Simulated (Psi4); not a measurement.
# CHCl2F (dichlorofluoromethane): BHLYP/def2-SVPD

Aim: the vertical singlet–triplet gap of CHCl2F (dichlorofluoromethane) at BHLYP/def2-SVPD, from 2 runs. 

The results are computed with Psi4 1.11.

1 further run of the same task is left out (set aside as unsound or not needed).

**Measured values to compare with.**

From NIST CCCBDB, for the gas: dipole moment 1.29 D.

How close the calculation comes is told below.

### 1 The molecule

The species is CHCl2F (5 atoms), meant as a singlet with charge 0. SMILES: `FC(Cl)Cl`. Geometry: relaxed at PBE0-D4/def2-TZVP.

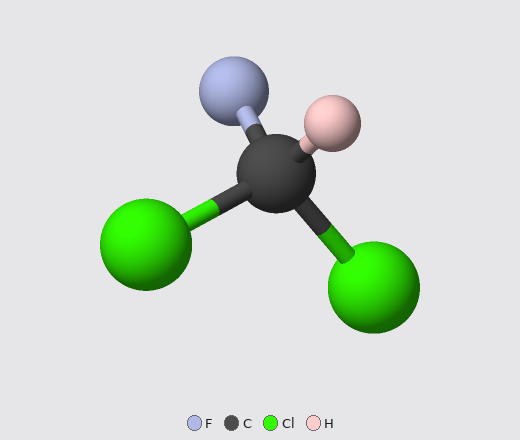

The structure, seen from a chosen angle (fluorine light blue, carbon dark grey, chlorine green, hydrogen pink).

### 2 The energy at BHLYP/def2-SVPD

File run.py:

```python
import psi4

psi4.set_memory('1600 MB')
psi4.set_num_threads(1)
psi4.core.set_output_file('psi4.out', False)

mol = psi4.geometry("""
0 1
F     -0.590600     0.132500     1.230400
C      0.006400     0.099400     0.030700
Cl     1.459900    -0.886800     0.126900
Cl    -1.120400    -0.525200    -1.167100
H      0.294600     1.106400    -0.262500
units angstrom
symmetry c1
no_reorient
no_com
""")

psi4.set_options({
    'puream': True,
    'e_convergence': 1e-09,
    'd_convergence': 1e-08,
    'scf_type': 'pk',
    'dft_radial_points': 99,
    'dft_spherical_points': 590,
})

energy_value = psi4.energy("bhhlyp/def2-SVPD", molecule=mol)
print(f'total energy {energy_value:.8f} hartree = {energy_value * 27.211386:.5f} eV')
```

Run with:

```
$ python run.py
```

psi4.out, cut to the lines that bear on the results:

```text
[...]
  Running in c1 symmetry.
[...]
  Nuclear repulsion =  211.954260524294256
[...]
  Multiplicity = 1
[...]
  Nalpha       = 25
  Nbeta        = 25
[...]
    Number of basis functions: 105
[...]
   @RKS iter   1: -1058.45972223145554   -3.55019e-02   3.00501e-03 ADIIS/DIIS
[...]
   @RKS iter  11: -1058.49870358744874   -1.81899e-12   2.42966e-09 DIIS
[...]
    Orbital Energies [Eh]
    ---------------------
    Doubly Occupied:
       1A   -102.811598     2A   -102.811545     3A    -25.366380
       4A    -10.815538     5A     -9.922878     6A     -9.922849
       7A     -7.580974     8A     -7.580960     9A     -7.573091
      10A     -7.573088    11A     -7.572956    12A     -7.572941
      13A     -1.417890    14A     -1.039996    15A     -0.967540
      16A     -0.781942    17A     -0.669071    18A     -0.623748
      19A     -0.623110    20A     -0.508763    21A     -0.494325
      22A     -0.429198    23A     -0.406594    24A     -0.402135
      25A     -0.388561
[...]
  @RKS Final Energy: -1058.49870358744874
   => Energetics <=
    Nuclear Repulsion Energy =            211.9542605242942557
    One-Electron Energy =               -1882.4817175293890159
    Two-Electron Energy =                 649.3690608587064617
    DFT Exchange-Correlation Energy =     -37.3403074410604319
    Empirical Dispersion Energy =           0.0000000000000000
    VV10 Nonlocal Energy =                  0.0000000000000000
    Total Energy =                      -1058.4987035874487447
[...]
 Multipole Moments:
 ------------------------------------------------------------------------------------
     Multipole            Electronic (a.u.)      Nuclear  (a.u.)        Total (a.u.)
 ------------------------------------------------------------------------------------
 L = 1.  Multiply by 2.5417464519 to convert [e a0] to [Debye]
 Dipole X            :         -1.3122620            1.4911829            0.1789209
 Dipole Y            :         40.3315488          -39.8896619            0.4418869
 Dipole Z            :         12.4053850          -12.6386773           -0.2332923
 Magnitude           :                                                    0.5307561
[...]
```

The script printed:

```text
total energy -1058.49870359 hartree = -28803.21680 eV
```

Wall time 19 s (1 thread of Intel Xeon Platinum 8259CL at 2.50GHz (Skylake/Cascade Lake), shared host); peak memory 0.64 GiB.

### 3 The triplet: energy and forces at UBHLYP/def2-SVPD

File job.in:

```
memory 1600 mb

molecule {
  0 3
  F     -0.590600     0.132500     1.230400
  C      0.006400     0.099400     0.030700
  Cl     1.459900    -0.886800     0.126900
  Cl    -1.120400    -0.525200    -1.167100
  H      0.294600     1.106400    -0.262500
  symmetry c1
}

set globals {
  basis                def2-SVPD
  reference            uks
  puream               true
  e_convergence        1e-09
  d_convergence        1e-08
  scf_type             pk
  dft_radial_points    99
  dft_spherical_points 590
  maxiter              100
}

energy_value, wavefunction = gradient("bhhlyp", return_wfn=True)
oeprop(wavefunction, "LOWDIN_CHARGES", "MAYER_INDICES", "MULLIKEN_CHARGES", title="BHHLYP")
```

Run with:

```
$ psi4 -i job.in -o job.out -n 1
```

job.out, cut to the lines that bear on the results:

```text
[...]
  Running in c1 symmetry.
[...]
  Nuclear repulsion =  211.954260524294256
[...]
  Multiplicity = 3
[...]
  Nalpha       = 26
  Nbeta        = 24
[...]
    Number of basis functions: 105
[...]
   @UKS iter   1: -1058.20911992371680    2.15100e-01   2.70471e-03 ADIIS/DIIS
[...]
   @UKS iter  22: -1058.24543944178163    2.81943e-11   6.40445e-09 DIIS
[...]
   @S^2 Observed:                2.012508618E+00
[...]
  @UKS Final Energy: -1058.24543944178163
   => Energetics <=
    Nuclear Repulsion Energy =            211.9542605242942557
    One-Electron Energy =               -1881.6957819181700415
    Two-Electron Energy =                 648.8370102660072689
    DFT Exchange-Correlation Energy =     -37.3409283139131887
    Empirical Dispersion Energy =           0.0000000000000000
    VV10 Nonlocal Energy =                  0.0000000000000000
    Total Energy =                      -1058.2454394417816275
[...]
 Multipole Moments:
 ------------------------------------------------------------------------------------
     Multipole            Electronic (a.u.)      Nuclear  (a.u.)        Total (a.u.)
 ------------------------------------------------------------------------------------
 L = 1.  Multiply by 2.5417464519 to convert [e a0] to [Debye]
 Dipole X            :         -0.3789808            0.5410048            0.1620240
 Dipole Y            :         -0.9836435            1.4021284            0.4184848
 Dipole Z            :          0.4809046           -0.6868901           -0.2059856
 Magnitude           :                                                    0.4937726
[...]
  -Total Gradient:
     Atom            X                  Y                   Z
    ------   -----------------  -----------------  -----------------
       1       -0.000117312524     0.000358152261     0.000334494710
       2        0.017809008897    -0.094217136771    -0.061829493773
       3       -0.075916780872     0.058463980449    -0.002052599191
       4        0.058033475677     0.039684228736     0.065119187743
       5        0.000187179614    -0.004293943639    -0.001564073246
[...]
```

It took 63 s on 1 thread of Intel Xeon Platinum 8259CL at 2.50GHz (Skylake/Cascade Lake), shared host; peak memory 0.64 GiB.

### 4 What came out

Level: BHLYP/def2-SVPD.

| quantity | value |
| --- | --- |
| singlet: total energy | -1058.49870 Eh |
| singlet: dipole moment | 1.35 D |
| singlet: HOMO energy | -10.57 eV |
| singlet: LUMO energy | 0.46 eV |
| singlet: HOMO–LUMO gap | 11.04 eV |
| triplet: total energy | -1058.24544 Eh |
| triplet: dipole moment | 1.26 D |
| triplet: HOMO energy (highest over α and β) | -3.86 eV |
| triplet: ⟨S²⟩ | 2.013 |
| triplet: largest force on an atom | 5.867 eV/Å |
| vertical energy of the triplet above the singlet | 6.892 eV |

What this shows: At this shape the triplet lies 6.89 eV (159 kcal/mol) above the singlet. At BHLYP/def2-SVPD: The measured dipole moment is 1.29 D (NIST CCCBDB); the computed value is 0.06 D (5 %) too high.
